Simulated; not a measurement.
## Formation energy and levels of the substitutional impurity K_B in BP (F-43m)

Charge states of K_B in BP (F-43m), set against the band edges. Model: a cell of 54 host atoms with 1 B taken out and 1 K put in.

Calculated with an electronic-structure code; place-levels on r2SCAN runs: charge-transition levels and formation energies with image-charge correction and potential alignment at the atomic sites; PAW set soft_1.

## Step 1: The structure

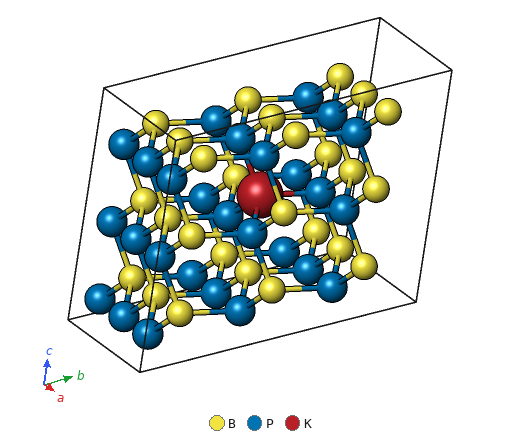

The starting structure, seen slightly off an axis (boron yellow, phosphorus blue, potassium red).

The cell holds 54 atoms: 26 B, 27 P and 1 K. Its edges and angles: a = 9.623 Å, b = 9.623 Å, c = 9.623 Å, α = 60.0°, β = 60.0°, γ = 60.0°. It derives from BP (space group F-43m). Nearest the centre at fractional (0.667, 0.333, 0.667): K47 at 0.00 Å, P22 at 1.96 Å, P40 at 1.96 Å, P24 at 1.96 Å, P28 at 1.96 Å, B41 at 3.21 Å, B35 at 3.21 Å, B29 at 3.21 Å.

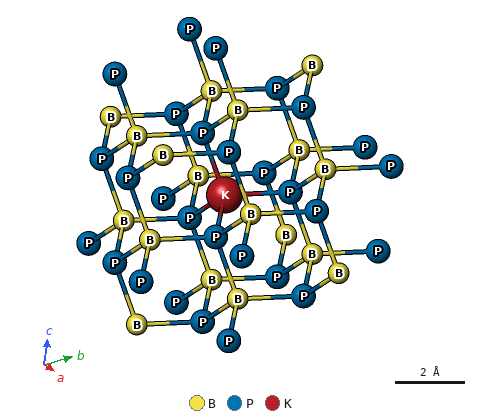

The atoms within 5 Å of the centre.

As a file:

```xyz
54
Lattice="0.0000 6.8046 6.8046 6.8046 0.0000 6.8046 6.8046 6.8046 0.0000" Properties=species:S:1:pos:R:3 pbc="T T T"
B     0.0000    0.0000    0.0000
P     3.4023    3.4023    3.4023
B     2.2682    2.2682    0.0000
P     5.6705    5.6705    3.4023
B     4.5364    4.5364    0.0000
P     7.9386    7.9386    3.4023
B     2.2682    0.0000    2.2682
P     5.6705    3.4023    5.6705
B     4.5364    2.2682    2.2682
P     7.9386    5.6705    5.6705
B     6.8046    4.5364    2.2682
P    10.2068    7.9386    5.6705
B     4.5364    0.0000    4.5364
P     7.9386    3.4023    7.9386
B     6.8046    2.2682    4.5364
P    10.2068    5.6705    7.9386
B     9.0727    4.5364    4.5364
P    12.4750    7.9386    7.9386
B     0.0000    2.2682    2.2682
P     3.4023    5.6705    5.6705
B     2.2682    4.5364    2.2682
P     5.6705    7.9386    5.6705
B     4.5364    6.8046    2.2682
P     7.9386   10.2068    5.6705
B     2.2682    2.2682    4.5364
P     5.6705    5.6705    7.9386
B     4.5364    4.5364    4.5364
P     7.9386    7.9386    7.9386
B     6.8046    6.8046    4.5364
P    10.2068   10.2068    7.9386
B     4.5364    2.2682    6.8046
P     7.9386    5.6705   10.2068
B     6.8046    4.5364    6.8046
P    10.2068    7.9386   10.2068
B     9.0727    6.8046    6.8046
P    12.4750   10.2068   10.2068
B     0.0000    4.5364    4.5364
P     3.4023    7.9386    7.9386
B     2.2682    6.8046    4.5364
P     5.6705   10.2068    7.9386
B     4.5364    9.0727    4.5364
P     7.9386   12.4750    7.9386
B     2.2682    4.5364    6.8046
P     5.6705    7.9386   10.2068
B     4.5364    6.8046    6.8046
P     7.9386   10.2068   10.2068
K     6.8046    9.0727    6.8046
P    10.2068   12.4750   10.2068
B     4.5364    4.5364    9.0727
P     7.9386    7.9386   12.4750
B     6.8046    6.8046    9.0727
P    10.2068   10.2068   12.4750
B     9.0727    9.0727    9.0727
P    12.4750   12.4750   12.4750
```

The host's dielectric constants go in as inputs: 9.31 for the electrons alone, 9.42 with the ions, computed on the host (DFPT, PBEsol, on the r2SCAN cell), and a cell off the functional's own equilibrium shifts the ionic part.

The cell's shortest repeat is 9.6 Å.

## Step 2: What was run first

Levels follow from differences of total energies between charge states, each relaxed by itself.

Each atom starts 0.05 Å or so off its site in a random direction: a symmetric start keeps its symmetry, and would miss off-centre moves and Jahn–Teller distortions. Forces are taken on a 2×2×2 shifted mesh. The cell holds 2 electrons more than the neutral one, with a uniform background that keeps it neutral on the whole.

The sampling was tested on the host first: at the k-points planned (1x1x1 shifted 0.25 0.25 0.25) its energy lies 0.152 eV an atom from the dense-mesh value, so the final energies take a denser sampling.

One state's input; the others differ in charge, spin, start and seed, and in occupations where the table says so.

qm2.relax/input.yaml reads:

```yaml
crystal:
  lattice:
    - [0.0, 2.26818541, 2.26818541]
    - [2.26818541, 0.0, 2.26818541]
    - [2.26818541, 2.26818541, 0.0]
  atoms:
    - { symbol: B, position: [0.0, 0.0, 0.0] }
    - { symbol: P, position: [0.75, 0.75, 0.75] }
  supercell: [3, 3, 3]
  defects: [{ substitution: { at: 46, symbol: K } }]
total_charge: -2
basis:
  ecutwfc: 500
  xc_grid: 2
hamiltonian:
  xc: r2scan
  pseudopotentials: { kind: paw, paw: { folder: soft_1 } }
kpoints:
  mp_grid: { grid: [2, 2, 2], shift: [0.5, 0.5, 0.5] }
scf:
  occupations: { method: fixed }
  max_iter: 80
output:
  forces: true
  charged_corrections: { epsilon: 9.31, static_epsilon: 9.42 }
relax:
  f_tol: 0.02
  max_steps: 80
  random_displacement: { amplitude: 0.05, seed: 7983 }
checkpoint:
  write: "../qm2.relax.run"
  compress: false
  write_wavefunctions: true
  write_every: 100000
```

Started as:

```sh
dft run input.yaml --threads 4 --pin off --max-ram 7536MiB --backend cpu --events-out ev --progress --plain --runs-dir out
```

The run of this state that the levels use, under r2SCAN:

qm2.point/input.yaml reads:

```yaml
crystal:
  checkpoint: "../qm2.relax.run"
  host: checkpoint
total_charge: -2
basis:
  ecutwfc: 500
  xc_grid: 2
hamiltonian:
  xc: r2scan
  pseudopotentials: { kind: paw, paw: { folder: soft_1 } }
kpoints:
  mp_grid: { grid: [2, 2, 2], shift: [0.5, 0.5, 0.5] }
scf:
  occupations: { method: fixed }
  max_iter: 80
output:
  forces: true
  eigenvalues: true
  charged_corrections:
    epsilon: 9.31
    static_epsilon: 9.42
    defect_position: [0.666667, 0.333333, 0.666667]
  eigenstates: { localisation: true }
  populations: true
checkpoint:
  read: "../qm2.relax.run"
  write: "../qm2.point.run"
  compress: false
  write_wavefunctions: false
  write_every: 100000
```

Relaxations under r2SCAN at a 2×2×2 shifted mesh; times on 4 threads of Arm Neoverse V1, shared host:

| charge | moment (μB) | occupations | outcome | steps | largest displacement against the far atoms (Å) | time |
| --- | --- | --- | --- | --- | --- | --- |
| −2 | 0 | fixed | converged | 11 | 0.91 | 4.4 min |
| −1 | 1 | fixed | converged | 12 | 0.87 | 14 min |
| 0 | 0 | fixed | converged | 12 | 0.78 | 5.5 min |
| 0 | 2 | fixed | converged | 15 | 0.81 | 15 min |
| +1 | 1 | fixed | converged | 13 | 0.78 | 13 min |
| +1 | 3 | fixed | converged | 13 | 0.70 | 12 min |
| −2 | 2 | fixed | converged | 14 | 0.87 | 16 min |

Single points under r2SCAN at a 2×2×2 shifted mesh; times on 4 threads of Arm Neoverse V1, shared host:

| charge | moment (μB) | occupations | outcome | time |
| --- | --- | --- | --- | --- |
| −2 | 0 | fixed | converged | 23 s |
| −1 | 1 | fixed | converged | 54 s |
| 0 | 0 | fixed | converged | 27 s |
| 0 | 2 | fixed | converged | 61 s |
| +1 | 1 | fixed | converged | 53 s |
| +1 | 3 | fixed | converged | 57 s |
| −2 | 2 | fixed | converged | 58 s |

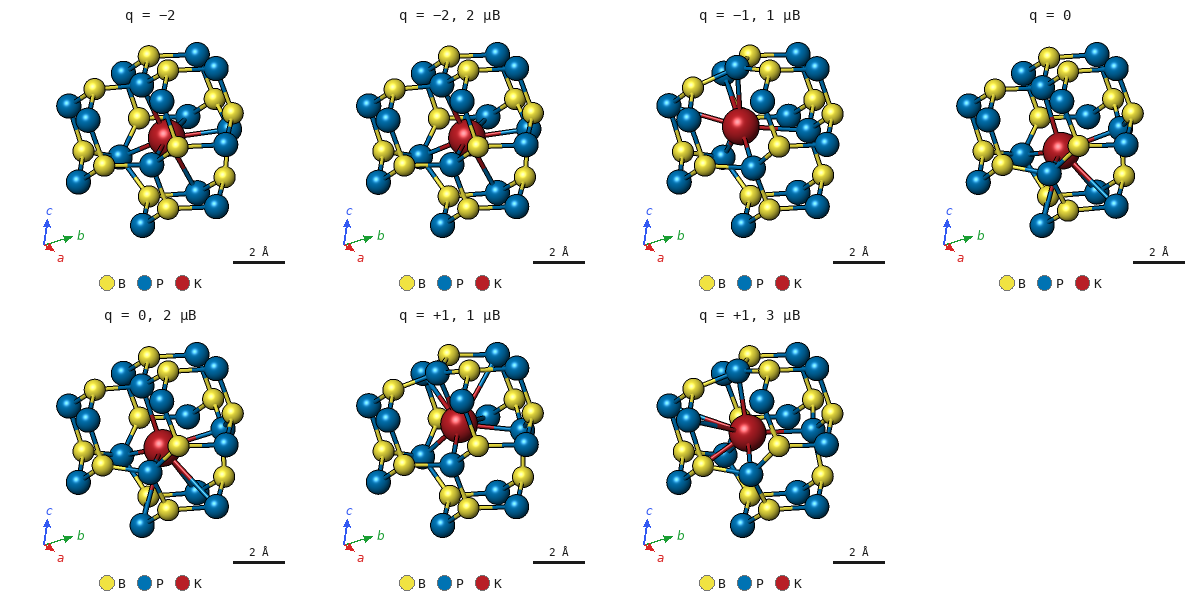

The structures near the centre after relaxation with r2SCAN, by charge.

Distances (Å) from K47 to the nearest atoms after relaxation with r2SCAN:

| charge | moment (μB) | 1. | 2. | 3. | 4. | 5. | 6. |
| --- | --- | --- | --- | --- | --- | --- | --- |
| −2 | 0 | P 2.50 | P 2.50 | P 2.63 | P 2.63 | B 2.77 | B 2.77 |
| −2 | 2 | P 2.46 | P 2.47 | P 2.65 | P 2.65 | B 2.76 | B 2.76 |
| −1 | 1 | P 2.50 | P 2.50 | P 2.59 | B 2.68 | P 2.69 | B 2.69 |
| 0 | 0 | P 2.52 | P 2.52 | P 2.54 | B 2.67 | P 2.70 | B 2.71 |
| 0 | 2 | P 2.52 | P 2.54 | P 2.55 | P 2.70 | B 2.71 | B 2.79 |
| +1 | 1 | P 2.50 | P 2.52 | P 2.53 | P 2.72 | B 2.73 | B 2.81 |
| +1 | 3 | P 2.54 | P 2.54 | P 2.55 | P 2.68 | B 2.89 | B 2.89 |

## Step 3: Levels against the band edges, r2SCAN

A charged cell interacts with its images and the background, and its potential has another zero than the host's. place-levels removes the first by a point-charge model, screened by the static dielectric constant since the ions have relaxed around the charge, and the second by comparing potentials at atoms far from the defect.

The host is a run of the defect-free crystal in the same cutoffs, grids and k-points, so that basis and sampling errors cancel in part in the differences. The host is run in a cell of 2 atoms on a matching mesh. Its band edges are searched through the zone by a band path, so the gap is smaller than, or equal to, that on the mesh. Chemical potentials are energies per atom of B (alpha-rhombohedral (B12)) and K (bcc), run with the same functional and cutoff.

levels.point.yaml reads:

```yaml
host:
  run: host.point.run
states: [qm2.point.run, qm1_M1.point.run, q0.point.run, q0_M2.point.run, qp1_M1.point.run, qp1_M3.point.run, qm2_M2.point.run]
geometry_from:
  qm2.point.run: qm2.relax.run
  qm1_M1.point.run: qm1_M1.relax.run
  q0.point.run: q0.relax.run
  q0_M2.point.run: q0_M2.relax.run
  qp1_M1.point.run: qp1_M1.relax.run
  qp1_M3.point.run: qp1_M3.relax.run
  qm2_M2.point.run: qm2_M2.relax.run
  host.point.run: host.relax.run
chemical_potentials:
  B:
    energy: -156.554104
    dataset: <sha256 of the dataset>
  K:
    energy: -1542.48138
    dataset: <sha256 of the dataset>
epsilon: 9.31
static_epsilon: 9.42
vertical:
  - { from: qm1_M1.point.run, to: qm1_M1.point_neutral.run }
  - { from: qp1_M1.point.run, to: qp1_M1.point_neutral.run }
  - { from: qp1_M3.point.run, to: qp1_M3.point_neutral.run }
  - { from: qm2_M2.point.run, to: qm2_M2.point_neutral.run }
```

Started as:

```sh
dft place-levels levels.point.yaml -- --threads 4 --pin off --max-ram 7536MiB
```

Numbers of over 12 decimals in the logs are rounded to 6 here.

The log of the run:

```text
[... repeated set-up lines and file paths are left out, and long positions are rounded to six places ...]
(+1/0) 0.484 eV above the valence edge, 0.923 eV under the conduction edge
(0/-1) 1.072 eV above the valence edge, 0.335 eV under the conduction edge
(-1/-2) 1.465 eV above the valence edge (+1.546 eV without the band-filling correction), in the conduction band
formation energy of charge +1: +8.660 eV with the Fermi level at the valence edge
formation energy of charge 0: +9.144 eV with the Fermi level at the valence edge
formation energy of charge -1: +10.217 eV with the Fermi level at the valence edge
formation energy of charge -2: +11.681 eV with the Fermi level at the valence edge
vertical -1 to 0: no energy, since no alignment is typed
  the change from vertical[0].from (qm1_M1.point.run) to vertical[0].to (qm1_M1.point_neutral.run): by its potential at epsilon 9.31 it stands at 0.591 0.259 0.554, with an rms radius of about 3.0 Å (1.8 1.2 2.0 Å across the planes of the cell's vectors); [...]
vertical +1 to 0: no energy, since no alignment is typed
  the change from vertical[1].from (qp1_M1.point.run) to vertical[1].to (qp1_M1.point_neutral.run): by its potential at epsilon 9.31 it stands at 0.626 0.255 0.587, with an rms radius of about 2.7 Å (1.7 1.5 1.5 Å across the planes of the cell's vectors); [...]
vertical +1 to 0: no energy, since no alignment is typed
  the change from vertical[2].from (qp1_M3.point.run) to vertical[2].to (qp1_M3.point_neutral.run): by its potential at epsilon 9.31 it stands at 0.592 0.310 0.593, with an rms radius of about 2.7 Å (1.4 1.7 1.5 Å across the planes of the cell's vectors); [...]
vertical -2 to 0: no energy, since no alignment is typed
[...]
of states[1] (qm1_M1.point.run): it parts from the run at its places by a charge that spreads by about 2 Å along one vector (1.4 Å or more is wide), by its potential at epsilon 9.31, taken for that of held ions (one typed too small widens it), where the [...]
  of states[0] (qm2.point.run): how wide its charge is, is not read beside other atoms or cores, and a band state would take no correction. [...]
  of states[5] (qp1_M3.point.run): it parts from the run at its places by a charge that spreads by about 1.7 Å along one vector (1.4 Å or more is wide), by its potential at epsilon 9.31, taken for that of held ions (one typed too small widens it), where the [...]
  of states[3] (q0_M2.point.run): the far atoms show a dipole or second moment of the defect's charge, for which the correction takes or leaves out 0.208 eV: further moments aren't read, and the relaxed atoms' own pattern can pass for one, so compare a larger [...]
  of states[6] (qm2_M2.point.run): it parts from the run at its places by a charge that spreads by about 2.6 Å along one vector (1.4 Å or more is wide), by its potential at epsilon 9.31, taken for that of held ions (one typed too small widens it), where the [...]
  of vertical[0].from (qm1_M1.point.run): stability_check_not_made; [...]
  of vertical[1].from (qp1_M1.point.run): stability_check_not_made; [...]
  of vertical[2].from (qp1_M3.point.run): its moments are held at its close (magnetization.spin_locking), by a field of 0.069 eV a Bohr magneton, and its energy and levels are of the state that this holds: a run that lets them go can end lower; [...]
  of vertical[2].to (qp1_M3.point_neutral.run): band_overlap_at_count
  of vertical[3].from (qm2_M2.point.run): its moments are held at its close (magnetization.spin_locking), by a field of 0.446 eV a Bohr magneton, and its energy and levels are of the state that this holds: a run that lets them go can end lower; [...]
  of vertical[3].to (qm2_M2.point_neutral.run): band_overlap_at_count
```

It took 0.72 s on 4 threads of Arm Neoverse V1, shared host.

Levels between the charges placed, in eV above the valence top:

|  | gap (eV) | (+1/0) | (0/−1) | (−1/−2) |
| --- | --- | --- | --- | --- |
| r2SCAN | 1.41 | 0.48 | 1.07 | 1.46 |

Corrections by state:

| charge | moment (μB) | image terms and alignment (eV) | band filling (eV) | ε used | over the lowest of its charge, as the program ranks them, band filling apart (eV) |
| --- | --- | --- | --- | --- | --- |
| +1 | 1.0 | 0.364 | - | 9.42 | 0.000 |
| 0 | 0.0 | 0.000 | - | - | 0.000 |
| −1 | 1.0 | 0.014 | - | 9.42 | 0.000 |
| −2 | 0.0 | 0.417 | -0.081 | 9.42 | 0.000 |
| +1 | 3.0 | 0.388 | - | 9.42 | 0.288 |
| 0 | 2.0 | 0.000 | - | - | 0.068 |
| −2 | 2.0 | 0.380 | - | 9.42 | 0.894 |

The charged structures listed were also run neutral, and place-levels reads from each pair, by the potential or the spins, how wide the charge is by which they differ; that can be the carrier of either run.

| charge | rms radius (Å) | spread where it is widest against the cell (Å) | wide from (Å) | reading |
| --- | --- | --- | --- | --- |
| +1 | 2.7 | 1.67 | 1.36 | wide |
| −1 | 3.0 | 1.96 | 1.36 | wide |

The neutral runs of these pairs need not share the spin of the lowest neutral state, and very wide values only mean spread over the cell.

From the program's caveats on the states, each cut to its opening words:

- charge +1 (1 μB), +1 (3 μB): it parts from the run at its places by a charge that spreads by about 1.7 Å along one vector (1.4 Å or more is wide), by its potential at epsilon 9.31, taken [...]
- charge +1 (1 μB): its alignment with the host at atomic sites is doubtful: the mean over the far sites moves by -0.1440 eV from their farther parts to their nearer, more than [...]
- charge +1 (1 μB): the far atoms show a dipole or second moment of the defect's charge, for which the correction takes or leaves out 0.29 eV: further moments aren't read, and the [...]
- charge +1 (1 μB), −1 (1 μB), +1 (3 μB), 0 (2 μB), −2 (2 μB): flagged: stability check not made
- charge 0: the far atoms show a dipole or second moment of the defect's charge, for which the correction takes or leaves out 0.419 eV: further moments aren't read, and [...]
- charge −1 (1 μB): it parts from the run at its places by a charge that spreads by about 2 Å along one vector (1.4 Å or more is wide), by its potential at epsilon 9.31, taken for [...]
- charge −1 (1 μB): its alignment with the host at atomic sites is doubtful: the mean over the far sites moves by +0.1104 eV from their farther parts to their nearer, more than [...]
- charge −2: how wide its charge is, is not read beside other atoms or cores, and a band state would take no correction
- charge −2: a band-filling correction moves a carrier to the host's band edge, which changes its energy by -0.081 eV
- charge −2: its alignment with the host at atomic sites is doubtful: the mean over the far sites moves by +0.2226 eV from their farther parts to their nearer, more than [...]
- charge +1 (3 μB): its alignment with the host at atomic sites is doubtful: the mean over the far sites moves by -0.1295 eV from their farther parts to their nearer, more than [...]
- charge +1 (3 μB): its moments are held at its close (magnetization.spin_locking), by a field of 0.069 eV a Bohr magneton, and its energy and levels are of the state that this [...]
- charge 0 (2 μB): the far atoms show a dipole or second moment of the defect's charge, for which the correction takes or leaves out 0.208 eV: further moments aren't read, and [...]
- charge −2 (2 μB): it parts from the run at its places by a charge that spreads by about 2.6 Å along one vector (1.4 Å or more is wide), by its potential at epsilon 9.31, taken [...]

Chemical potentials of the elements' reference phases, run alike. Formation energy by charge state (elemental references; gap 1.41 eV):

| charge | at valence top (eV) | at conduction bottom (eV) | correction included (eV) |
| --- | --- | --- | --- |
| +1 | 8.66 | 10.07 | 0.36 |
| 0 | 9.14 | 9.14 | 0.00 |
| −1 | 10.22 | 8.81 | 0.01 |
| −2 | 11.68 | 8.87 | 0.34 |

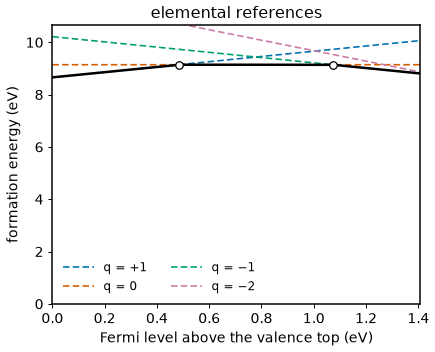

Formation energy against Fermi level; the thick line follows the lowest charge state and circles mark the transition levels.

Charge transition levels, in eV, zero at the valence-band top of the host:

|  | conduction bottom | valence top |
| --- | --- | --- |
| K_B | 1.41 | 0.00 |

|  | level | energy (eV) |
| --- | --- | --- |
| K_B | (+1/0) | 0.48 |
| K_B | (0/−1) | 1.07 |
| K_B | (−1/−2) | 1.46 |

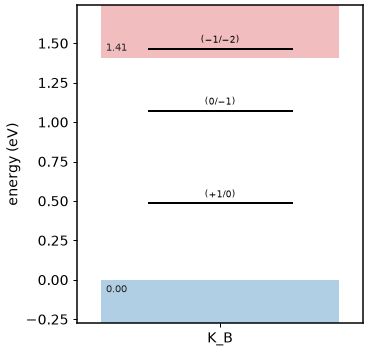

Charge transition levels. Shaded: valence and conduction bands.

## Step 4: Outcome

```json
{"gap of the host": "1.41 eV (r2SCAN)", "level (plus 1/0)": "0.48 eV above the valence top", "level (0/minus 1)": "1.07 eV above the valence top", "level (minus 1/minus 2)": "1.46 eV above the valence top, past the conduction bottom (1.55 eV above the valence top without the band-filling term)", "lowest of the charges placed, just above the valence top (0.02 eV)": "+1", "lowest of the charges placed, just below the conduction bottom (0.02 eV)": "−1", "lowest formation energy at mid-gap of the charges run, elemental references": "9.14 eV"}
```

What this shows: Of the charges placed (−2, −1, 0 and +1), the lowest changes at 0.48 eV (+1/0) and 1.07 eV (0/−1) above the valence top, in a gap of 1.41 eV. Charges above +1 were not placed, so these runs say nothing of levels that involve them. States placed: +1 at 1 μB and 3 μB; 0 at 0 μB and 2 μB; −1 at 1 μB; −2 at 0 μB and 2 μB. Other spin states or structures, where not listed, weren't placed. The program finds carriers beyond a band edge of the host and adds a band-filling term at charge −2 (-0.08 eV); steps to such a charge show no bound level, and a defect level inside a band would be read the same way. K is taken at its element; compounds, which aren't counted here, bound the chemical potentials and would shift these formation energies. The program doubts the alignment of potentials for at least one state, a sign that the cell is small. What this leaves open: r2SCAN makes the gap too small and tends to spread out bound carriers.

[Logs are printed without paths, hosts, clocks, repeated set-up lines and the standing remarks that a program may print on its own settings, such as how far it seeks lower states.]

[Hosts, paths, dates, database ids (printed as entryN), source tags and the programs' standing remarks are cut or masked in the printed files.]

[Where a table of states has a column of steps, it counts the stored structures, which are thinned; the runs took as many ionic steps or more.]

[A defect's name tells the site on which it was built; relaxed atoms can leave that site.]

[For some hosts the program warned that the k-mesh of the response run may be too coarse for force constants and the static dielectric constant; such warnings are not shown here.]
